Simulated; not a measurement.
# Single-point calculation of CH4AlBrCl2

CH4AlBrCl2, computed with RKS PBE0-D4/def2-TZVPP.

The geometry is a transition state. The reaction was set up to form Al1–Br6 and Cl2–H5 and to break Al1–Cl2 and H5–Br6 (atoms counted from 1 in the order of the input); sticks are drawn by distance alone. The geometry comes from this level: PBE0-D4/def2-TZVP.

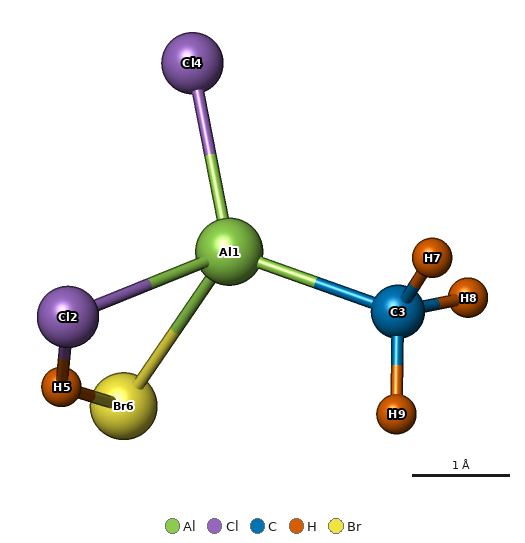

Figure 1. The structure as given in the input (ball-and-stick view, seen at a tilt; atoms are numbered from 1 in the order of the input). Sticks mark near contacts.

### Input file
```yaml
crystal:
  periodic: [false, false, false]
  atoms:
    - {symbol: Al, position_ang: [-0.103700, 0.345350, 0.529422]}
    - {symbol: Cl, position_ang: [2.038571, -0.017040, 1.201850]}
    - {symbol: C, position_ang: [-0.339269, 0.249552, -1.382358]}
    - {symbol: Cl, position_ang: [-0.983171, 1.821545, 1.732425]}
    - {symbol: H, position_ang: [1.041760, -1.231848, 1.617311]}
    - {symbol: Br, position_ang: [-0.487607, -1.877862, 1.607844]}
    - {symbol: H, position_ang: [0.074890, 1.140301, -1.863559]}
    - {symbol: H, position_ang: [-1.400474, 0.196918, -1.639936]}
    - {symbol: H, position_ang: [0.159000, -0.626916, -1.802999]}
basis:
  gaussian: {orbitals: def2-TZVPP}
hamiltonian: {xc: pbe0, dispersion: d4}
output: {orbitals: {seedname: orbitals}}
```

Run on 8 threads of Arm Neoverse V1, 23 GiB of memory available, shared host.

Launch command:
```bash
dft run in.yaml --threads 8 --pin off --events-out ev --progress --plain --max-ram 19148MiB
```

### Log
```
Functional definition: PBE0
  name "PBE0"
  cite "Adamo & Barone, J. Chem. Phys. 110, 6158 (1999) doi:10.1063/1.478522"
  cite "Perdew, Burke & Ernzerhof, Phys. Rev. Lett. 77, 3865 (1996) doi:10.1103/PhysRevLett.77.3865"
  parent pbe
  parameter a = 0.25
  parameter kappa = 0.804
  parameter beta = 0.06672455060314922
  exchange = (1 - a)*pbe_x(kappa = kappa, mu = beta*pi^2/3) + a*exact_x
  correlation = pbe_c(beta = beta)
1779 factors; their error is unknown
mean field evaluation 1: about -102769.0915 eV, gradient 5.3e1 eV
mean field evaluation 2: about -102766.0119 eV, gradient 5.8e1 eV
mean field evaluation 4: about -102775.4005 eV, gradient 2.7e0 eV
mean field evaluation 8: about -102775.4133 eV, gradient 3.9e-2 eV
mean field evaluation 16: about -102775.9150 eV, gradient 1.4e-4 eV
mean field -102775.91495004 eV, -3776.9452103969 hartree, gradient 3.3e-5 eV, S^2 0.000000; 0 other end points of the search recorded, 0 dependent functions left out
reference -102775.91498269 eV, -3776.9452115966 hartree; 46, 46 occupied and 215, 215 virtual orbitals, 1779 factors
Total energy: -102776.15786526 eV, -3776.9541373665 hartree
```

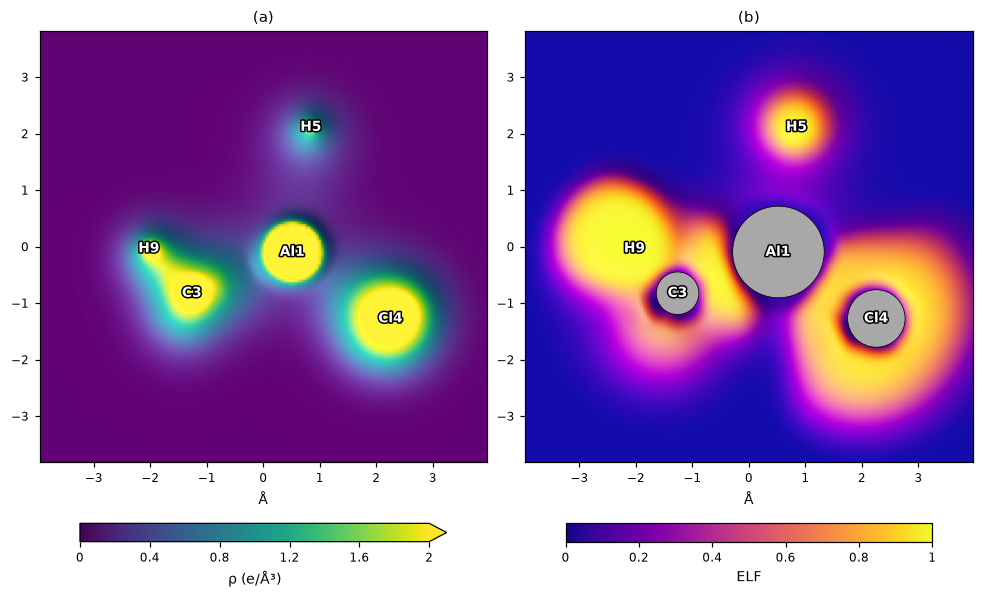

Figure 2. (a) electron density; (b) ELF on the plane of atoms Al1, C3 and H9. Grey discs, where drawn, cover atomic cores. Al–Cl (2.10 Å): ρ is about 0.74 e/Å³ halfway; the ELF peaks at about 0.85 in the valence shell of Cl, 0.9 Å from its nucleus, and is about 0.80 at the midpoint.

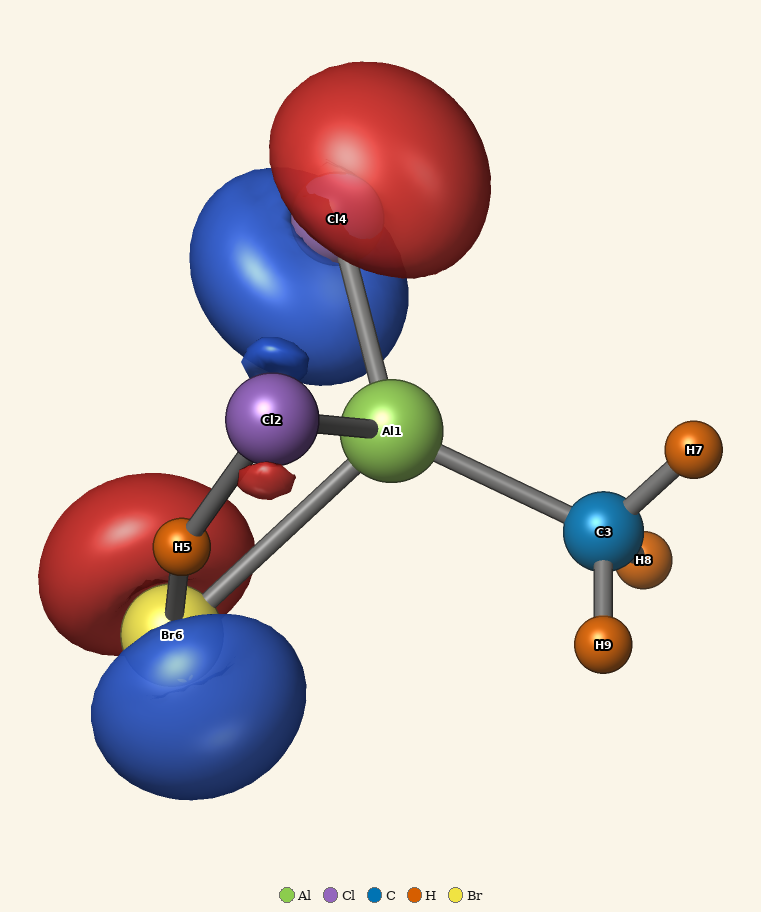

Figure 3. The HOMO−1 at ±0.15 Å⁻³ᐟ² (blue and red are the two phases), seen at a tilt. Its energy is −8.99 eV.

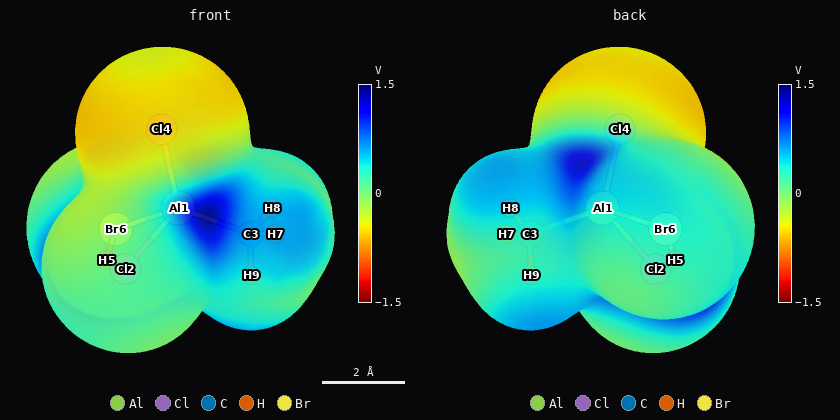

Figure 4. The electrostatic potential painted on the density surface at 0.001 e/bohr³, seen at a tilt and from behind; red is negative and blue positive. A positive charge is drawn to the negative regions and a negative charge to the positive ones.

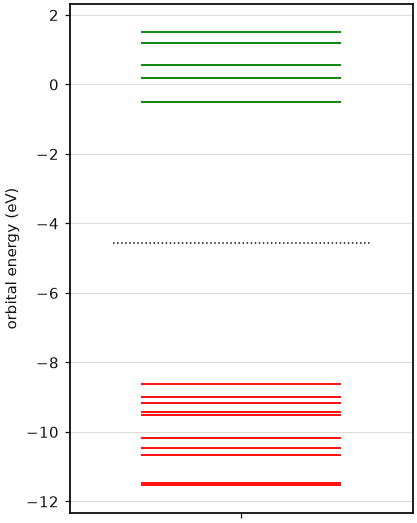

Figure 5. Orbital energies near the frontier; the dotted line parts filled from empty levels, and levels within 0.02 eV of each other stand side by side. Highest filled −8.62 eV, lowest empty −0.52 eV, 8.10 eV apart.

### Summary

```tsv
quantity	value
outcome	converged
total energy	−102776.1579 eV
mean-field energy	−102775.9150 eV
dispersion energy	−0.2429 eV
SCF solution under orbital rotations	stable
HOMO	−8.62 eV
LUMO	−0.52 eV
wall time	3.7 s (CPU time 25 s)
peak memory	1.1 GiB
```
